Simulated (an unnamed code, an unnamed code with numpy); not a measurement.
# BP: band edges against volume, part 3 of 3

Aim: follow the gap, extrema and masses of BP with volume.

unnamed code; DFT LDA, scalar-relativistic, plane waves, PAW.

So far, gap (eV): step 5 (effective masses, V/V0 1.06) 1.25; step 8 (V/V0 1.03) 1.22; step 11 (V/V0 0.97) 1.15; step 14 (V/V0 0.94) 1.11.

### Step 16. Bands over the whole zone, band mesh 18×18×18, V/V0 0.9

The input, input.yaml:

```yaml
crystal:
  lattice:
    - [0.0, 2.1906954137, 2.1906954137]
    - [2.1906954137, 0.0, 2.1906954137]
    - [2.1906954137, 2.1906954137, 0.0]
  atoms:
    - { symbol: B, position: [0.0, 0.0, 0.0] }
    - { symbol: P, position: [0.75, 0.75, 0.75] }
kpoints:
  mp_grid: { grid: [10, 10, 10] }
  band_path:
    path:
      - [[0.0, 0.0, 0.0], [-0.5, -0.5, 0.0], [-0.375, -0.375, 0.25]]
      - [[-0.375, 0.0, 0.375], [0.0, 0.0, 0.0], [0.0, 0.0, 0.5], [-0.5, -0.25, 0.25], [-0.5, -0.5, 0.0]]
    npoints: 8
hamiltonian:
  xc: lda
scf:
  occupations: { method: gaussian, width: 0.01 }
  n_extra_bands: 8
output:
  eigenvalues: true
  boltztrap: { nscf_kmesh: [18, 18, 18] }
checkpoint:
  read: start.run
  write: ck
  compress: false
  write_wavefunctions: false
  write_every: 100000
```

Run with:

```console
> dft run input.yaml --threads 4 --pin off --max-ram 8192MiB --backend cpu --events-out ev --progress --plain --runs-dir out
```

Numbers of over 12 decimals in the logs are rounded to 6 here.

Output:

```text
[...]
Crystal: 2 atoms, lattice volume = 21.027 Å³
Basis set: ecut = 420 eV, 411 PW (Γ)
Bands: 12, of which v1, the nominal top of the filled ones, is band 4 counted from 1 (3 counted from 0)
Symmetry: 24 space group operations
[...]
k-points: 47 of 1000 (time reversal used)
[...]
Fermi energy:    11.070499 eV
[...]
--- Band table (eV; the first three rows and the last of 47) ---
  k-point 0: bands = [-5.8133, 10.5392, 10.5392, 10.5392, 14.1024, 14.1024, 14.1024, 19.5448, ... 4 higher]
  k-point 1: bands = [-5.6176, 9.1722, 10.2207, 10.2207, 14.5434, 14.5434, 14.6226, 19.9313, ... 4 higher]
  k-point 2: bands = [-5.0366, 6.6840, 9.6231, 9.6231, 14.9955, 15.2909, 15.2909, 20.6860, ... 4 higher]
  k-point 46: bands = [-0.0885, 2.0803, 4.4156, 4.5621, 15.0819, 16.1273, 19.3445, 19.7813, ... 4 higher]
[key lines of the parts left out:]
SCF converged after 3 iterations
Free energy (F): -876.567162 eV
```

The job ended after 1.2 s (4 threads of Arm Neoverse V2, shared host; peak memory 0.26 GiB).

Electronic bands along the path, in eV, zero at the Fermi level of the run; v1 is the highest filled band, c1 the lowest empty one:

| point | v3 | v2 | v1 | c1 | c2 | c3 |
| --- | --- | --- | --- | --- | --- | --- |
| Γ | -0.53 | -0.53 | -0.53 | 3.03 | 3.03 | 3.03 |
| X | -9.56 | -5.01 | -5.01 | 0.57 | 0.94 | 12.39 |
| U | -9.08 | -7.46 | -4.34 | 1.46 | 5.63 | 9.78 |
| jump to K | -9.08 | -7.46 | -4.34 | 1.46 | 5.63 | 9.78 |
| Γ | -0.53 | -0.53 | -0.53 | 3.03 | 3.03 | 3.03 |
| L | -10.31 | -2.40 | -2.40 | 3.89 | 4.21 | 4.21 |
| W | -8.90 | -6.83 | -6.64 | 4.69 | 6.38 | 7.29 |
| X | -9.56 | -5.01 | -5.01 | 0.57 | 0.94 | 12.39 |

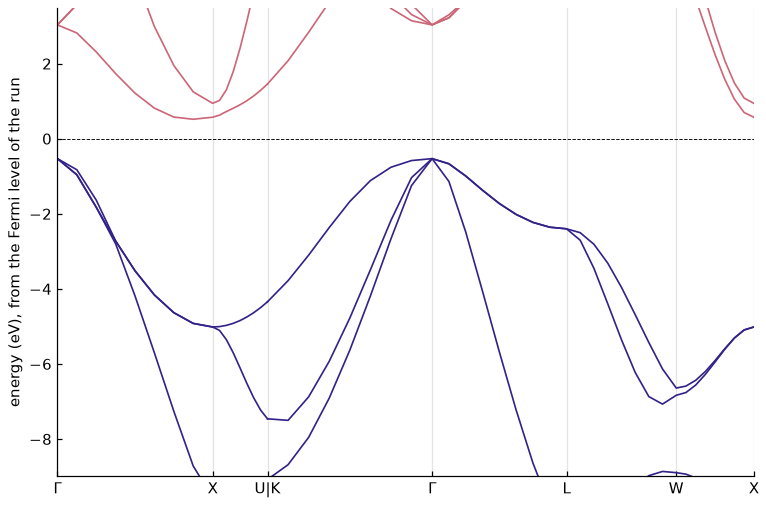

Electronic bands along the path; lines of filled and empty bands in two colours.

The path shows an indirect gap of 1.05 eV (valence top at Γ, conduction bottom between Γ and X). The least direct gap is 3.56 eV.

### Step 17. Effective masses, V/V0 0.9

input.yaml, the sections that differ from step 16:

```yaml
kpoints:
  mp_grid: { grid: [10, 10, 10] }
output:
  eigenvalues: true
  eigenstates:
    kpoints:
      - [0.0, 0.426776756, 0.426776756]
      - [0.0, 0.429566037, 0.429566037]
      - [0.00278928, 0.426776756, 0.429566037]
      - [0.00278928, 0.429566037, 0.426776756]
      - [0.001972319, 0.428749075, 0.430721394]
      - [-0.001972319, 0.428749075, 0.426776756]
      - [0.001972319, 0.430721394, 0.428749075]
      - [-0.001972319, 0.426776756, 0.428749075]
      [... 98 more points cut here ...]
# crystal, hamiltonian, scf, checkpoint: as in step 16
```

Output:

```text
[...]
Crystal: 2 atoms, lattice volume = 21.027 Å³
Basis set: ecut = 420 eV, 411 PW (Γ)
Bands: 12, of which v1, the nominal top of the filled ones, is band 4 counted from 1 (3 counted from 0)
Symmetry: 24 space group operations
[...]
k-points: 47 of 1000 (time reversal used)
[...]
Fermi energy:    11.070499 eV
[...]
--- Band table (eV; the first three rows and the last of 47) ---
  k-point 0: bands = [-5.8133, 10.5392, 10.5392, 10.5392, 14.1024, 14.1024, 14.1024, 19.5448, ... 4 higher]
  k-point 1: bands = [-5.6176, 9.1722, 10.2207, 10.2207, 14.5434, 14.5434, 14.6226, 19.9313, ... 4 higher]
  k-point 2: bands = [-5.0366, 6.6840, 9.6231, 9.6231, 14.9955, 15.2909, 15.2909, 20.6860, ... 4 higher]
  k-point 46: bands = [-0.0885, 2.0803, 4.4156, 4.5621, 15.0819, 16.1273, 19.3445, 19.7813, ... 4 higher]
[key lines of the parts left out:]
SCF converged after 3 iterations
Free energy (F): -876.567162 eV
```

Wall time 0.81 s (4 threads); peak memory 0.26 GiB; 2.7 s of CPU time.

Principal masses from central differences at 0.008 and 0.03 1/Å; none where several bands meet, where no mass tensor could be fitted or where the gap at the point is too small for a parabola. Band extrema:

| band | point | k1 | k2 | k3 | valleys in the zone | degeneracy | E - E_VBM (eV) | direct gap there (eV) | m1 (m_e) | m2 (m_e) | m3 (m_e) | DOS mass of one valley (m_e) | conductivity mass (m_e) | non-parabolicity (1/eV) |
| --- | --- | --- | --- | --- | --- | --- | --- | --- | --- | --- | --- | --- | --- | --- |
| conduction | Γ-X 0.85 | 0 | 0.4268 | 0.4268 | 6 | 1 | 1.047 | 5.399 | 0.224 | 0.224 | 1.45 | 0.418 | 0.312 | - |
| valence | Γ | 0 | 0 | 0 | 1 | 3 | 0 | 3.563 | - | - | - | - | - | - |

At V/V0 = 0.9 the gap is 1.05 eV, from Γ to Γ–X at 0.85, against 1.11 eV (Γ to Γ–X at 0.84) at 0.94.

### Step 18. Another volume, V/V0 0.85

The next volume of the series.

The cell differs from the one that the last finished run ended in (a 3.098 → 3.040 Å, b 3.098 → 3.040 Å, c 3.098 → 3.040 Å).

The input, input.yaml:

```yaml
crystal:
  lattice:
    - [0.0, 2.1493516302, 2.1493516302]
    - [2.1493516302, 0.0, 2.1493516302]
    - [2.1493516302, 2.1493516302, 0.0]
  atoms:
    - { symbol: B, position: [0.0, 0.0, 0.0] }
    - { symbol: P, position: [0.75, 0.75, 0.75] }
kpoints:
  mp_grid: { grid: [10, 10, 10] }
hamiltonian:
  xc: lda
scf:
  occupations: { method: gaussian, width: 0.02 }
output:
  forces: true
  stress: true
  eigenvalues: true
```

Output:

```text
[...]
Crystal: 2 atoms, lattice volume = 19.859 Å³
Basis set: ecut = 420 eV, 387 PW (Γ)
Bands: 8, of which v1, the nominal top of the filled ones, is band 4 counted from 1 (3 counted from 0)
Symmetry: 24 space group operations
[...]
k-points: 47 of 1000 (time reversal used)
[...]
Free energy (F): -876.408184 eV
[...]
Internal energy: -876.408184 eV  (E = F + TS)
E sigma→0 (E₀):  -876.408184 eV
Fermi energy:    11.882983 eV
[...]
--- Stress (GPa, compression-positive) ---
       29.336559      -0.000000      -0.000000
       -0.000000      29.336559       0.000000
       -0.000000       0.000000      29.336559
  P = ⅓ Tr σ = 29.3366 GPa (293.366 kbar)
--- Band table (eV; the first three rows and the last of 47) ---
[...]
[key lines of the parts left out:]
SCF converged after 6 iterations
```

Run time: 0.36 s. Hardware: 4 threads; peak memory 0.26 GiB; 0.99 s of CPU time.

The run ends at a pressure of 29.34 GPa.

### Step 19. Bands over the whole zone, band mesh 20×20×20, V/V0 0.85

input.yaml, the sections that differ from step 18:

```yaml
kpoints:
  mp_grid: { grid: [10, 10, 10] }
  band_path:
    path:
      - [[0.0, 0.0, 0.0], [-0.5, -0.5, 0.0], [-0.375, -0.375, 0.25]]
      - [[-0.375, 0.0, 0.375], [0.0, 0.0, 0.0], [0.0, 0.0, 0.5], [-0.5, -0.25, 0.25], [-0.5, -0.5, 0.0]]
    npoints: 8
scf:
  occupations: { method: gaussian, width: 0.01 }
  n_extra_bands: 8
output:
  eigenvalues: true
  boltztrap: { nscf_kmesh: [20, 20, 20] }
checkpoint:
  read: start.run
  write: ck
  compress: false
  write_wavefunctions: false
  write_every: 100000
# crystal, hamiltonian: as in step 18
```

Output:

```text
[...]
Crystal: 2 atoms, lattice volume = 19.859 Å³
Basis set: ecut = 420 eV, 387 PW (Γ)
Bands: 12, of which v1, the nominal top of the filled ones, is band 4 counted from 1 (3 counted from 0)
Symmetry: 24 space group operations
[...]
k-points: 47 of 1000 (time reversal used)
[...]
Fermi energy:    11.882998 eV
[...]
--- Band table (eV; the first three rows and the last of 47) ---
  k-point 0: bands = [-5.5045, 11.3889, 11.3889, 11.3889, 15.0800, 15.0800, 15.0800, 21.3259, ... 4 higher]
  k-point 1: bands = [-5.3000, 9.9795, 11.0586, 11.0586, 15.5393, 15.5393, 15.6475, 21.6255, ... 4 higher]
  k-point 2: bands = [-4.6922, 7.4036, 10.4406, 10.4406, 16.1087, 16.3014, 16.3014, 22.1381, ... 4 higher]
  k-point 46: bands = [0.5922, 2.6846, 4.9390, 5.0732, 15.9320, 17.1372, 20.5399, 21.0194, ... 4 higher]
[key lines of the parts left out:]
SCF converged after 2 iterations
Free energy (F): -876.408184 eV
```

The job ended after 1.3 s (4 threads; peak memory 0.26 GiB; 4.7 s of CPU time).

### Step 20. Curvature at the band edges, V/V0 0.85

input.yaml, the sections that differ from step 19:

```yaml
kpoints:
  mp_grid: { grid: [10, 10, 10] }
output:
  eigenvalues: true
  eigenstates:
    kpoints:
      - [0.0, 0.439280589, 0.439280589]
      - [0.0, 0.442017229, 0.442017229]
      - [0.002736639, 0.439280589, 0.442017229]
      - [0.002736639, 0.442017229, 0.439280589]
      - [0.001935096, 0.441215686, 0.443150782]
      - [-0.001935096, 0.441215686, 0.439280589]
      - [0.001935096, 0.443150782, 0.441215686]
      - [-0.001935096, 0.439280589, 0.441215686]
      [... 98 more points cut here ...]
# crystal, hamiltonian, scf, checkpoint: as in step 19
```

Output:

```text
[...]
Crystal: 2 atoms, lattice volume = 19.859 Å³
Basis set: ecut = 420 eV, 387 PW (Γ)
Bands: 12, of which v1, the nominal top of the filled ones, is band 4 counted from 1 (3 counted from 0)
Symmetry: 24 space group operations
[...]
k-points: 47 of 1000 (time reversal used)
[...]
Fermi energy:    11.882998 eV
[...]
--- Band table (eV; the first three rows and the last of 47) ---
  k-point 0: bands = [-5.5045, 11.3889, 11.3889, 11.3889, 15.0800, 15.0800, 15.0800, 21.3259, ... 4 higher]
  k-point 1: bands = [-5.3000, 9.9795, 11.0586, 11.0586, 15.5393, 15.5393, 15.6475, 21.6255, ... 4 higher]
  k-point 2: bands = [-4.6922, 7.4036, 10.4406, 10.4406, 16.1087, 16.3014, 16.3014, 22.1381, ... 4 higher]
  k-point 46: bands = [0.5922, 2.6846, 4.9390, 5.0732, 15.9320, 17.1372, 20.5399, 21.0194, ... 4 higher]
[key lines of the parts left out:]
SCF converged after 2 iterations
Free energy (F): -876.408184 eV
```

Wall time 0.77 s (4 threads); peak memory 0.26 GiB.

At V/V0 = 0.85 the gap is 0.96 eV, from Γ to Γ–X at 0.88, against 1.05 eV (Γ to Γ–X at 0.85) at 0.9.

### Step 21. The series

This step: DFT LDA, scalar-relativistic, plane waves, PAW (unnamed code with numpy post-processing).

Series, by row:

| V/V0 | pressure (GPa) | gap (eV) | VBM | CBM | electron conductivity mass (m_e) | hole conductivity mass (m_e) |
| --- | --- | --- | --- | --- | --- | --- |
| 1.06 | -13.31 | 1.252 | Γ | Γ-X 0.81 | 0.321 | 0.351 |
| 1.03 | -9.57 | 1.218 | Γ | Γ-X 0.82 | 0.309 | 0.353 |
| 0.97 | -0.2 | 1.146 | Γ | Γ-X 0.83 | 0.309 | 0.355 |
| 0.94 | 5.63 | 1.105 | Γ | Γ-X 0.84 | 0.309 | 0.357 |
| 0.9 | 14.87 | 1.047 | Γ | Γ-X 0.85 | 0.312 | 0.361 |
| 0.85 | 29.34 | 0.9629 | Γ | Γ-X 0.88 | 0.319 | 0.357 |

The gap by pressure:

| pressure (GPa) | gap (eV) |
| --- | --- |
| -13.3 | 1.25 |
| -9.6 | 1.22 |
| -0.2 | 1.15 |
| 5.6 | 1.11 |
| 14.9 | 1.05 |
| 29.3 | 0.963 |

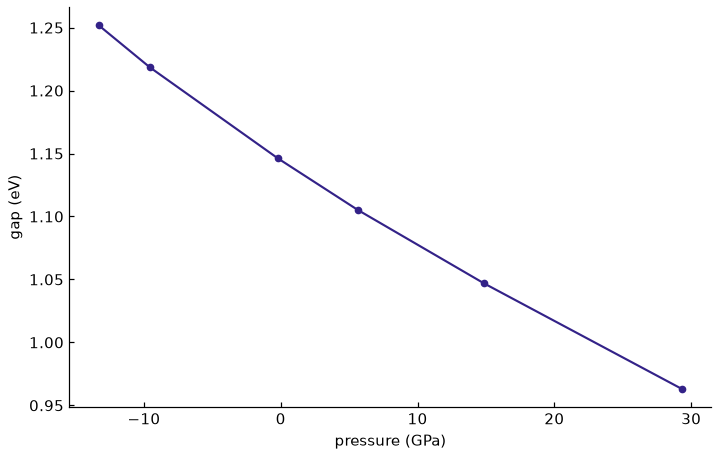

Gap, plotted against pressure.

### Step 22. Outcome

```json
{"V/V0, first and last": "1.06 and 0.85", "pressure (GPa), first and last": "-13.31 and 29.34", "gap (eV), first and last": "1.252 and 0.9629", "CBM, first and last": "Γ-X 0.81 and Γ-X 0.88", "electron conductivity mass (m_e), first and last": "0.321 and 0.319", "hole conductivity mass (m_e), first and last": "0.351 and 0.357"}
```

What this shows: A parabola through the 4 points from -13.3 to 5.6 GPa with the conduction minimum at Γ–X gives a gap of 1.14 eV and a slope of -7 meV/GPa at zero pressure. The gap narrows with pressure over the whole range. A real crystal may change phase within this range. Semilocal functionals usually give gaps that are too small, and light masses that are too light along with them. Without spin–orbit coupling the valence top is threefold; the coupling would split off one band and change the heavy-hole masses.

[Launcher and loader lines and one remark on files are left out of these logs.]

[Logs are printed without paths, hosts, clocks, repeated set-up lines and the standing remarks that a program may print on its own settings, such as how far it seeks lower states.]

[Hosts, paths, dates, database ids (printed as entryN), source tags and the programs' standing remarks are cut or masked in the printed files.]
